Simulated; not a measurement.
# The substitutional impurity Zr_Sn in SnO2 (P4_2/mnm) at charge −1

One charge state (−1) of a substitutional impurity in SnO2 (P4_2/mnm), run in a cell of 72 host atoms with 1 Sn taken out and 1 Zr put in.

Program: an electronic-structure code. Level of theory: plane-wave PAW DFT, r2SCAN; relaxation and single points of a defect supercell at fixed charge in a uniform background. Results are calculated unless marked as measured.

**1. Set-up**

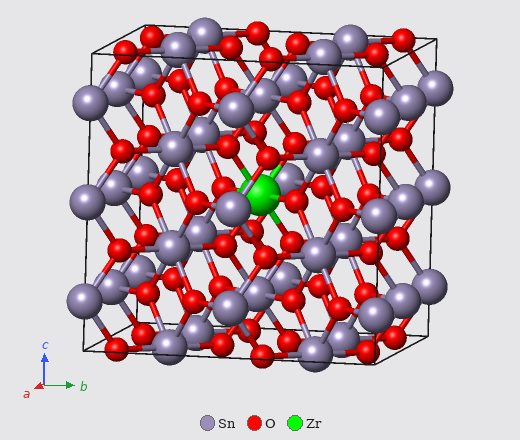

The starting structure, seen slightly off an axis (tin purple, oxygen red, zirconium green). Some periodic images of atoms are drawn too.

The cell holds 72 atoms: 23 Sn, 48 O and 1 Zr. Cell: a = 9.516 Å, b = 9.516 Å, c = 9.602 Å, α = 90.0°, β = 90.0°, γ = 90.0°. It derives from SnO2 (space group P4_2/mnm). Nearest the centre at fractional (0.500, 0.500, 0.667): Zr68 at 0.00 Å, O71 at 2.06 Å, O18 at 2.06 Å, O28 at 2.07 Å, O45 at 2.07 Å, O34 at 2.07 Å, O51 at 2.07 Å, Sn62 at 3.20 Å. The cell carries charge −1.

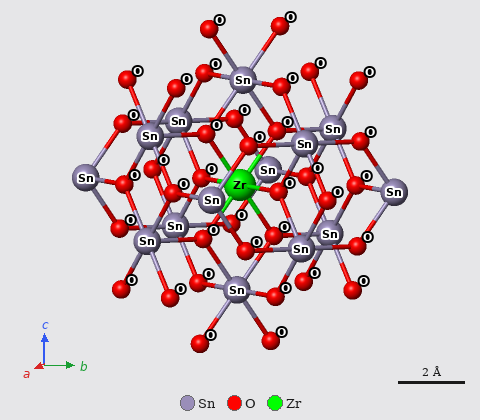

The atoms within 5 Å of the centre.

As a file:

```xyz
72
Lattice="9.5155 0.0000 0.0000 0.0000 9.5155 0.0000 0.0000 0.0000 9.6020" Properties=species:S:1:pos:R:3 pbc="T T T"
Sn    2.3789    2.3789    1.6003
Sn    0.0000    0.0000    0.0000
O     0.9233    3.8345    1.6003
O     3.8345    0.9233    1.6003
O     1.4556    1.4556    0.0000
O     3.3022    3.3022    0.0000
Sn    2.3789    2.3789    4.8010
Sn    0.0000    0.0000    3.2007
O     0.9233    3.8345    4.8010
O     3.8345    0.9233    4.8010
O     1.4556    1.4556    3.2007
O     3.3022    3.3022    3.2007
Sn    2.3789    2.3789    8.0017
Sn    0.0000    0.0000    6.4014
O     0.9233    3.8345    8.0017
O     3.8345    0.9233    8.0017
O     1.4556    1.4556    6.4014
O     3.3022    3.3022    6.4014
Sn    2.3789    7.1366    1.6003
Sn    0.0000    4.7578    0.0000
O     0.9233    8.5922    1.6003
O     3.8345    5.6810    1.6003
O     1.4556    6.2134    0.0000
O     3.3022    8.0599    0.0000
Sn    2.3789    7.1366    4.8010
Sn    0.0000    4.7578    3.2007
O     0.9233    8.5922    4.8010
O     3.8345    5.6810    4.8010
O     1.4556    6.2134    3.2007
O     3.3022    8.0599    3.2007
Sn    2.3789    7.1366    8.0017
Sn    0.0000    4.7578    6.4014
O     0.9233    8.5922    8.0017
O     3.8345    5.6810    8.0017
O     1.4556    6.2134    6.4014
O     3.3022    8.0599    6.4014
Sn    7.1366    2.3789    1.6003
Sn    4.7578    0.0000    0.0000
O     5.6810    3.8345    1.6003
O     8.5922    0.9233    1.6003
O     6.2134    1.4556    0.0000
O     8.0599    3.3022    0.0000
Sn    7.1366    2.3789    4.8010
Sn    4.7578    0.0000    3.2007
O     5.6810    3.8345    4.8010
O     8.5922    0.9233    4.8010
O     6.2134    1.4556    3.2007
O     8.0599    3.3022    3.2007
Sn    7.1366    2.3789    8.0017
Sn    4.7578    0.0000    6.4014
O     5.6810    3.8345    8.0017
O     8.5922    0.9233    8.0017
O     6.2134    1.4556    6.4014
O     8.0599    3.3022    6.4014
Sn    7.1366    7.1366    1.6003
Sn    4.7578    4.7578    0.0000
O     5.6810    8.5922    1.6003
O     8.5922    5.6810    1.6003
O     6.2134    6.2134    0.0000
O     8.0599    8.0599    0.0000
Sn    7.1366    7.1366    4.8010
Sn    4.7578    4.7578    3.2007
O     5.6810    8.5922    4.8010
O     8.5922    5.6810    4.8010
O     6.2134    6.2134    3.2007
O     8.0599    8.0599    3.2007
Sn    7.1366    7.1366    8.0017
Zr    4.7578    4.7578    6.4014
O     5.6810    8.5922    8.0017
O     8.5922    5.6810    8.0017
O     6.2134    6.2134    6.4014
O     8.0599    8.0599    6.4014
```

Known beforehand: the electronic dielectric constant, (4.60, 4.60, 4.91), and the static one, (13.48, 13.48, 10.42), from a response run on this crystal (DFPT, PBEsol) at that run's own cell.

The cell's shortest repeat is 9.5 Å.

The run is spin-polarised, with the moment locked to 1 μB.

**2. Relaxation, r2SCAN**

Each atom starts 0.05 Å or so off its site in a random direction: a symmetric start keeps its symmetry, and would miss off-centre moves and Jahn–Teller distortions. Forces are taken at one point at (¼, ¼, ¼). The cell holds 1 electron more than the neutral one, with a uniform background that keeps it neutral on the whole. The electron count is odd, so at least one spin is unpaired; this run locks the moment at 1 μB.

Contents of qm1_M1.relax/input.yaml:

```yaml
crystal:
  lattice:
    - [4.75775154, 0.0, 0.0]
    - [0.0, 4.75775154, 0.0]
    - [0.0, 0.0, 3.20068146]
  atoms:
    - { symbol: Sn, position: [0.5, 0.5, 0.5] }
    - { symbol: Sn, position: [0.0, 0.0, 0.0] }
    - { symbol: O, position: [0.19405723, 0.80594277, 0.5] }
    - { symbol: O, position: [0.80594277, 0.19405723, 0.5] }
    - { symbol: O, position: [0.30594277, 0.30594277, 0.0] }
    - { symbol: O, position: [0.69405723, 0.69405723, 0.0] }
  supercell: [2, 2, 3]
  defects: [{ substitution: { at: 67, symbol: Zr } }]
total_charge: -1
basis:
  ecutwfc: 500
  xc_grid: 2
hamiltonian:
  xc: r2scan
  pseudopotentials: { kind: paw, paw: { folder: soft_1 } }
kpoints:
  mp_grid: { grid: [1, 1, 1], shift: [0.25, 0.25, 0.25] }
magnetization:
  spin_polarized: true
  initial_magnetization: 1
  spin_locking: { lock_magnetization: hard }
scf:
  occupations: { method: fixed }
  max_iter: 60
output:
  forces: true
  charged_corrections: { epsilon: [4.6, 4.6, 4.91], static_epsilon: [13.48, 13.48, 10.42] }
relax:
  f_tol: 0.02
  max_steps: 80
  random_displacement: { amplitude: 0.05, seed: 8767 }
checkpoint:
  write: "../qm1_M1.relax.run"
  compress: false
  write_wavefunctions: true
  write_every: 100000
```

On the command line:

```console
> dft run input.yaml --threads 4 --pin off --max-ram 15073MiB --backend cpu --events-out ev --progress --plain --runs-dir out
```

Numbers of over 12 decimals in the logs are rounded to 6 here.

The program printed:

```text
[... repeated set-up lines and file paths are left out, and long positions are rounded to six places ...]
Warning: This run holds its total moment fixed (magnetization.spin_locking.lock_magnetization: hard) and mixes its density by anderson or broyden (scf.mixing.algorithm, typed or taken by auto). [...]
Engine: dft, aarch64-unknown-linux-gnu
Pseudopotentials: kind: paw
Pseudopotential: Sn, paw, valence charge 14, recommended cutoff 500 eV (meta_gga), soft_1/Sn.paw
Pseudopotential: O, paw, valence charge 6, recommended cutoff 500 eV (meta_gga), soft_1/O.paw
Pseudopotential: Zr, paw, valence charge 12, recommended cutoff 500 eV (meta_gga), soft_1/Zr.paw
Functional definition: r2SCAN
  parameter k0 = 0.174
  parameter k1 = 0.065
  parameter a1 = 4.9479
  exchange = r2scan_x(k0 = k0, k1 = k1, a1 = a1)
  correlation = r2scan_c
Crystal: 72 atoms, lattice volume = 869.415 Å³
Basis set: ecut = 500 eV, 22119 PW (Γ), exchange–correlation on 144×144×144 points (8 copies of the dense FFT grid, shifted against one another)
Bands: 384, of which v1, the nominal top of the filled ones, is band 312 counted from 1 (311 counted from 0)
Symmetry: 1 space group operations
k-points: 1
Non-local potential: Sn, projectors of the file, l = 0: 2, l = 1: 2, l = 2: 2, l = 3: 1
Non-local potential: O, projectors of the file, l = 0: 2, l = 1: 2, l = 2: 1
Non-local potential: Zr, projectors of the file, l = 0: 3, l = 1: 2, l = 2: 2, l = 3: 1
PAW form: soft (Blöchl's): semilocal exchange-correlation on the pseudo side does not see the compensation charge
PAW frozen core: Sn, regenerated for the run's functional (the file was generated under x = pbe(κ = 0.804, μ = 0.219515), c = pbe(β = 0.066725))
PAW frozen core: O, regenerated for the run's functional (the file was generated under x = pbe(κ = 0.804, μ = 0.219515), c = pbe(β = 0.066725))
PAW frozen core: Zr, regenerated for the run's functional (the file was generated under x = pbe(κ = 0.804, μ = 0.219515), c = pbe(β = 0.066725))
PAW one-centre angular grid: Sn, 590 points (default); XC on 160 Gauss nodes
PAW one-centre angular grid: O, 302 points (default); XC on 160 Gauss nodes
PAW one-centre angular grid: Zr, 590 points (default); XC on 160 Gauss nodes
Initial density: superposition of atomic densities (chi_scale 0.1, normalization cell, long waves kept (reshape's long-wave potential 0.16 eV rms))
Starting moments: Σ|m| = 1 μB on 72 of 72 sites
Initial wavefunctions: pseudopotential atomic-orbital guess
Functional: x = r2scan, c = r2scan; τ floored in thin density (d = 2e-4 eV/Å³)
SCF iter   1: F=—  HF=-170381.291072 eV  |F-HF|=—  |Δ(HF+E_count)|=         —  Δρ=4.06e-2 (↑3.95e-2 ↓4.06e-2)  dr2=4.80e1  dr2_τ=1.56e0  dr2_m=5.10e-3  M=1.000 μB ∫|m|=1.014 μB  β_m=1.20  ethr=3.10e-3  ⟨swp⟩=4.0  Hψ=2459  notcnv=0  defer=140
preconditioner: auto → Resta (q_TF=auto, 2.581 Å⁻¹)  ε∞=3.3  [insulator: Δε(μ)=0.167 eV  Ē_g=20.641 eV  n_scr=250 (ndim 8)  ℏωp=31.2 eV  f_vac=0.000  ε∞_Penn≈3.3]
spin=Collinear: Resta preconditioning applied to the charge; magnetization (m = ρ↑ − ρ↓) channel mixes plain (no charge-response kernel on spin).
SCF iter   2: F=—  HF=-170377.944414 eV  |F-HF|=—  |Δ(HF+E_count)|=    3.35e0  Δρ=2.63e-2 (↑2.63e-2 ↓2.62e-2)  dr2=1.86e1  dr2_τ=1.25e-1  dr2_m=1.38e-4  M=1.000 μB ∫|m|=1.060 μB  β_m=1.20  ethr=3.10e-3  ⟨swp⟩=3.0  Hψ=1226  notcnv=0  defer=136  κ⁻¹=1.0e0(r=1)
SCF iter   3: F=—  HF=-170378.228400 eV  |F-HF|=—  |Δ(HF+E_count)|=   2.84e-1  Δρ=1.32e-2 (↑1.31e-2 ↓1.32e-2)  dr2=3.16e0  dr2_τ=4.45e-2  dr2_m=1.31e-4  M=1.000 μB ∫|m|=1.078 μB  β_m=1.20  ethr=2.99e-3  ⟨swp⟩=3.0  Hψ=883  notcnv=0  defer=138  κ⁻¹=8.7e-2(r=2)
SCF iter   4: F=—  HF=-170378.562639 eV  |F-HF|=—  |Δ(HF+E_count)|=   3.34e-1  Δρ=6.56e-3 (↑6.56e-3 ↓6.50e-3)  dr2=6.14e-1  dr2_τ=1.64e-2  dr2_m=6.03e-5  M=1.000 μB ∫|m|=1.078 μB  β_m=1.20  ethr=5.07e-4  ⟨swp⟩=4.0  Hψ=1259  notcnv=0  defer=141  κ⁻¹=1.3e-2(r=3)
SCF iter   5: F=—  HF=-170378.670804 eV  |F-HF|=—  |Δ(HF+E_count)|=   1.08e-1  Δρ=1.31e-3 (↑1.31e-3 ↓1.28e-3)  dr2=4.50e-2  dr2_τ=7.82e-4  dr2_m=4.87e-5  M=1.000 μB ∫|m|=1.079 μB  β_m=1.20  ethr=9.85e-5  ⟨swp⟩=3.0  Hψ=1125  notcnv=0  defer=141  κ⁻¹=4.6e-4(r=4)
SCF iter   6: F=—  HF=-170378.686894 eV  |F-HF|=—  |Δ(HF+E_count)|=   1.61e-2  Δρ=6.11e-4 (↑5.58e-4 ↓6.11e-4)  dr2=6.04e-3  dr2_τ=1.83e-4  dr2_m=1.11e-4  M=1.000 μB ∫|m|=1.080 μB  β_m=1.20  ethr=7.22e-6  ⟨swp⟩=3.0  Hψ=1263  notcnv=0  defer=141  κ⁻¹=1.1e-4(r=5)
SCF iter   7: F=—  HF=-170378.691029 eV  |F-HF|=—  |Δ(HF+E_count)|=   4.13e-3  Δρ=2.86e-4 (↑2.86e-4 ↓2.77e-4)  dr2=1.29e-3  dr2_τ=3.65e-5  dr2_m=5.51e-6  M=1.000 μB ∫|m|=1.079 μB  β_m=1.20  ethr=9.69e-7  ⟨swp⟩=2.5  Hψ=1393  notcnv=0  defer=141  κ⁻¹=2.9e-5(r=6)
SCF iter   8: F=—  HF=-170378.691598 eV  |F-HF|=—  |Δ(HF+E_count)|=   5.69e-4  Δρ=1.23e-4 (↑1.23e-4 ↓1.23e-4)  dr2=2.94e-4  dr2_τ=6.66e-6  dr2_m=2.02e-6  M=1.000 μB ∫|m|=1.079 μB  β_m=1.20  ethr=2.08e-7  ⟨swp⟩=2.0  Hψ=1251  notcnv=0  defer=141  κ⁻¹=7.1e-6(r=7)
SCF iter   9: F=—  HF=-170378.691648 eV  |F-HF|=—  |Δ(HF+E_count)|=   5.07e-5  Δρ=4.11e-5 (↑4.11e-5 ↓3.92e-5)  dr2=4.22e-5  dr2_τ=6.00e-7  dr2_m=4.79e-7  M=1.000 μB ∫|m|=1.079 μB  β_m=1.20  ethr=4.72e-8  ⟨swp⟩=2.0  Hψ=1257  notcnv=0  defer=141  κ⁻¹=2.4e-6(r=8)
SCF iter  10: F=-170378.691667 eV  HF=-170378.691667 eV  |F-HF|=2.48e-7  |Δ(HF+E_count)|=   1.90e-5  Δρ=1.53e-5 (↑1.53e-5 ↓1.49e-5)  dr2=3.45e-6  dr2_τ=1.18e-7  dr2_m=1.22e-8  M=1.000 μB ∫|m|=1.079 μB  ethr=1.61e-9  ⟨swp⟩=4.0  Hψ=2154  notcnv=0
SCF 1 converged in 10 iterations: F = -170378.691667 eV  dr2 = 3.45e-6
  greatest PAW one-centre occupation: 1.005 electrons in one spin orbital (limit 2), on the Zr atom at site 67 (counted from 0), in its partial waves of l = 0
relax step   1: F+E_penalty+E_count = -170378.69166720 eV  Δ(F+E_penalty+E_count) = +0.000e0 eV  max|allowed force component| = 2.057e0 eV/Å  Δτ_max = 0.0000 Å  (10 SCF iters, dr2 threshold 1.00e-5 eV, accepted)
[... the SCF cycles and remarks between the steps are left out from here to the last step ...]
relax step   2: F+E_penalty+E_count = -170380.16980160 eV  Δ(F+E_penalty+E_count) = -1.478e0 eV  max|allowed force component| = 7.276e-1 eV/Å  Δτ_max = 0.0916 Å  (7 SCF iters, dr2 threshold 1.00e-4 eV, accepted)
relax step   3: F+E_penalty+E_count = -170380.43034203 eV  Δ(F+E_penalty+E_count) = -2.605e-1 eV  max|allowed force component| = 1.113e-1 eV/Å  Δτ_max = 0.0489 Å  (7 SCF iters, dr2 threshold 3.31e-5 eV, accepted)
relax step   4: F+E_penalty+E_count = -170380.43125864 eV  Δ(F+E_penalty+E_count) = -9.166e-4 eV  max|allowed force component| = 2.990e-2 eV/Å  Δτ_max = 0.0059 Å  (6 SCF iters, dr2 threshold 7.75e-7 eV, accepted)
SCF iter   1: F=—  HF=-170380.430243 eV  |F-HF|=—  |Δ(HF+E_count)|=         —  Δρ=5.09e-5 (↑5.00e-5 ↓5.09e-5)  dr2=4.01e-5  dr2_τ=1.09e-4  dr2_m=1.80e-8  M=1.000 μB ∫|m|=1.077 μB  β_m=1.20  ethr=7.90e-8  ⟨swp⟩=4.0  Hψ=1583  notcnv=0  defer=141
SCF iter   2: F=—  HF=-170380.431381 eV  |F-HF|=—  |Δ(HF+E_count)|=   1.14e-3  Δρ=3.45e-5 (↑3.45e-5 ↓3.44e-5)  dr2=1.89e-5  dr2_τ=2.69e-7  dr2_m=5.00e-10  M=1.000 μB ∫|m|=1.077 μB  β_m=1.20  ethr=6.44e-9  ⟨swp⟩=2.0  Hψ=1417  notcnv=0  defer=136  κ⁻¹=1.0e0(r=1)
SCF iter   3: F=—  HF=-170380.431380 eV  |F-HF|=—  |Δ(HF+E_count)|=   2.86e-7  Δρ=1.95e-5 (↑1.95e-5 ↓1.95e-5)  dr2=6.63e-6  dr2_τ=1.11e-7  dr2_m=1.47e-10  M=1.000 μB ∫|m|=1.077 μB  β_m=1.20  ethr=3.03e-9  ⟨swp⟩=2.0  Hψ=653  notcnv=0  defer=136  κ⁻¹=3.0e-2(r=2)
SCF iter   4: F=—  HF=-170380.431382 eV  |F-HF|=—  |Δ(HF+E_count)|=   1.39e-6  Δρ=5.12e-6 (↑5.11e-6 ↓5.12e-6)  dr2=8.91e-7  dr2_τ=6.69e-9  dr2_m=4.88e-11  M=1.000 μB ∫|m|=1.077 μB  β_m=1.20  ethr=1.06e-9  ⟨swp⟩=2.0  Hψ=1241  notcnv=0  defer=136  κ⁻¹=6.3e-4(r=3)
SCF iter   5: F=—  HF=-170380.431382 eV  |F-HF|=—  |Δ(HF+E_count)|=   1.45e-7  Δρ=2.32e-6 (↑2.32e-6 ↓2.29e-6)  dr2=1.78e-7  dr2_τ=2.01e-9  dr2_m=1.09e-10  M=1.000 μB ∫|m|=1.077 μB  β_m=1.20  ethr=1.43e-10  ⟨swp⟩=2.0  Hψ=1068  notcnv=0  defer=136  κ⁻¹=3.6e-4(r=4)
SCF iter   6: F=-170380.431382 eV  HF=-170380.431382 eV  |F-HF|=1.09e-8  |Δ(HF+E_count)|=   1.21e-8  Δρ=7.48e-7 (↑7.44e-7 ↓7.48e-7)  dr2=1.23e-8  dr2_τ=2.69e-10  dr2_m=2.47e-11  M=1.000 μB ∫|m|=1.077 μB  ethr=1.61e-11  ⟨swp⟩=4.0  Hψ=2215  notcnv=0
SCF 5 converged in 6 iterations: F = -170380.431382 eV  dr2 = 1.23e-8
relax step   5: F+E_penalty+E_count = -170380.43138194 eV  Δ(F+E_penalty+E_count) = -1.233e-4 eV  max|allowed force component| = 6.674e-3 eV/Å  Δτ_max = 0.0011 Å  (6 SCF iters, accepted)
NSCF: frozen V_eff on 1 k-points
the band table was solved once a step of the walk had ended and its energy, with any forces and stress, was formed, with the checks that follow a solve (3374 applications of the Hamiltonian). They found nothing against the state; [...]
iter 1 solved again at ethr=1.97e-12 eV; its pass at ethr=3.10e-3 eV (dr2=1.23e-8 eV) is discarded
SCF iter   1: F=—  HF=-170380.431382 eV  |F-HF|=—  |Δ(HF+E_count)|=         —  Δρ=7.48e-7 (↑7.44e-7 ↓7.48e-7)  dr2=1.23e-8  dr2_τ=2.68e-10  dr2_m=2.53e-11  M=1.000 μB ∫|m|=1.077 μB  β_m=1.20  ethr=1.97e-12  ⟨swp⟩=3.0  Hψ=2823  notcnv=0
SCF iter   2: F=-170380.431382 eV  HF=-170380.431382 eV  |F-HF|=7.48e-9  |Δ(HF+E_count)|=   5.91e-9  Δρ=5.34e-7 (↑5.34e-7 ↓5.33e-7)  dr2=6.36e-9  dr2_τ=1.22e-10  dr2_m=7.57e-13  M=1.000 μB ∫|m|=1.077 μB  ethr=1.97e-12  ⟨swp⟩=2.0  Hψ=1391  notcnv=0
SCF 6 converged in 2 iterations: F = -170380.431382 eV  dr2 = 6.36e-9
NSCF: frozen V_eff on 1 k-points
the band table was solved once a step of the walk had ended and its energy, with any forces and stress, was formed, with the checks that follow a solve (2426 applications of the Hamiltonian). They found nothing against the state; [...]
SCF converged after 2 iterations
Stability not checked: this state was not tested for a lower state beside it, because the mixer in use, unlike msr1, does not test its closes by its own steps (another_mixer; see scf.mixing.algorithm and scf.lower_state_search)
Magnetization: 1.0000 μB (312.0000 up, 311.0000 down)
Absolute magnetization: 1.0593 μB (∫|ρ↑−ρ↓|, with the PAW one-centre terms)
Spin contamination: 0.0002 ħ² per cell (⟨S²⟩ above its minimum at these occupations)
Per-site moments (μB) at R_I (Å): [(0.00935635, 0.847781), (0.0087128, 0.847877), (0.00662245, 0.847781), [... 69 left out ...]
Free energy (F): -170380.431382 eV
Harris-Foulkes:  -170380.431382 eV  (|F-HF|=7.48e-9)
Internal energy: -170380.431382 eV  (E = F + TS)
E sigma→0 (E₀):  -170380.431382 eV
Fermi energy:    11.909547 (↑ 11.909547, ↓ 8.806162) eV
--- Per-component energies (eV) ---
  E_band       = -1955.964358
  E_kinetic    = 12428.841299
  E_local      = -38027.636825  (includes V_loc(G=0)·N_el)
  E_nonlocal   = 5905.103228
  E_hartree    = 17225.221225
  E_xc         = -6206.635513
  E_vxc        = -7054.263348  (∫ρ·V_xc dr)
  E_paw        = -112101.221911  (= ΣΔE_a)
  E_vpaw       = -10100.330191  (= ΣTr[D̂ρ^β])
  E_aug_tail   = 0.014619  (compensation charges beyond the density's cutoff)
  E_vtau       = 441.864997  (kinetic-family band-sum trace: ∫τ·v_τ [+ j·A + Jᵃ·Aᵃ] dr)
  E_ewald      = -49619.331976
  E_core_change = 15.214472  (= ΣΔE_core)
  E_smearing   = -0.000000  (= −TS)
  E_closure    = -0.000000  (closes the sum)
  E_deformation_potential = -17.742201  (in the stress; not in F)
  Σ components = -170380.431382   (vs F -170380.431382, Δ=0.00e0)
--- Forces (eV/Å), atoms counted from 1 ---
  atom   1  Sn     0.00205781    -0.00413512    -0.00253305
  atom   2  Sn    -0.00105322    -0.00026067    -0.00144404
  [... 15 atoms left out ...]
  atom  18  O      0.00104521     0.00113845    -0.00161965
  [... 9 atoms left out ...]
  atom  28  O     -0.00016754     0.00146653     0.00119481
  [... 5 atoms left out ...]
  atom  34  O      0.00168525    -0.00041826    -0.00150291
  [... 10 atoms left out ...]
  atom  45  O     -0.00022975    -0.00049915    -0.00045048
  [... 5 atoms left out ...]
  atom  51  O      0.00041428     0.00046695     0.00299588
  [... 1 atom left out ...]
  atom  53  O      0.00038607    -0.00131462     0.00309443
  [... 2 atoms left out ...]
  atom  56  Sn     0.00113448    -0.00230450     0.00084012
  [... 5 atoms left out ...]
  atom  62  Sn     0.00042646    -0.00210590    -0.00436315
  [... 5 atoms left out ...]
  atom  68  Zr    -0.00307185    -0.00033923     0.00059548
  [... 2 atoms left out ...]
  atom  71  O      0.00189835     0.00041429     0.00030048
  [... 1 atom left out ...]
  max |Σ_I F_I| component: 7.76e-4 eV/Å
--- Charged-cell corrections in eV (Makov–Payne, q = -1.000 e, ε = [13.480, 13.480, 10.420]) ---
  F (periodic)     = -170380.431382  (uncorrected; the corrections below are reported, never added to it)
  E_corr1          = +0.171879  (monopole, q²α_M/2ε̄L, of the cell on which ε is isotropic)
  F Makov-Payne    = -170380.259503  (F + E_corr1; no measured alignment; for a localised charge, not one spread in a band: unchecked)
  no potential alignment in this run, which stands beside a crystal: run the host's input off dft write-host-input, and read the two finished runs by dft place-levels (neither reads a slab, a wire or a sheet, whose cell leaves a vacuum)
--- Band table (eV) ---
  k-point 0 ↑: bands = ["-40.1418", "-17.8003", "-17.6469", "-17.6220", [... 376 left out ...] "20.6888", "20.9040", "20.9230", "20.9348"]
  k-point 0 ↓: bands = ["-40.1408", "-17.7983", "-17.6466", "-17.6205", [... 376 left out ...] "20.7347", "20.9458", "20.9615", "20.9775"]
--- Relaxed structure (5 steps of the walk, 5 accepted, 0 SCFs on fresh bases) ---
  F+E_penalty+E_count = -170380.43138194 eV   max|allowed force component| = 6.674e-3 eV/Å
  atoms:
    - { symbol: Sn, position: [0.250266, 0.250705, 0.167274] }
    - { symbol: Sn, position: [-0.000181, 0.000171, 0.000863] }
    [... 15 atoms left out ...]
    - { symbol: O, position: [0.344982, 0.345299, 0.667375] }
    [... 9 atoms left out ...]
    - { symbol: O, position: [0.401671, 0.598176, 0.498227] }
    [... 5 atoms left out ...]
    - { symbol: O, position: [0.401643, 0.598145, 0.836377] }
    [... 10 atoms left out ...]
    - { symbol: O, position: [0.597913, 0.402189, 0.498215] }
    [... 5 atoms left out ...]
    - { symbol: O, position: [0.597862, 0.402118, 0.836326] }
    [... 1 atom left out ...]
    - { symbol: O, position: [0.651981, 0.153814, 0.667104] }
    [... 2 atoms left out ...]
    - { symbol: Sn, position: [0.499807, 0.500176, 0.001651] }
    [... 5 atoms left out ...]
    - { symbol: Sn, position: [0.499756, 0.500201, 0.332932] }
    [... 5 atoms left out ...]
    - { symbol: Zr, position: [0.499819, 0.500181, 0.667288] }
    [... 2 atoms left out ...]
    - { symbol: O, position: [0.654557, 0.655097, 0.667227] }
    [... 1 atom left out ...]
```

It took 7.2 min on 4 threads of Arm Neoverse V1, shared host; peak memory 4.9 GiB.

[end of part 1 of 2]

[Logs are printed without paths, hosts, clocks, repeated set-up lines and the standing remarks that a program may print on its own settings, such as how far it seeks lower states.]

[Hosts, paths, dates, database ids (printed as entryN), source tags and the programs' standing remarks are cut or masked in the printed files.]

[A defect's name tells the site on which it was built; relaxed atoms can leave that site.]

[For some hosts the program warned that the k-mesh of the response run may be too coarse for force constants and the static dielectric constant; such warnings are not shown here.]
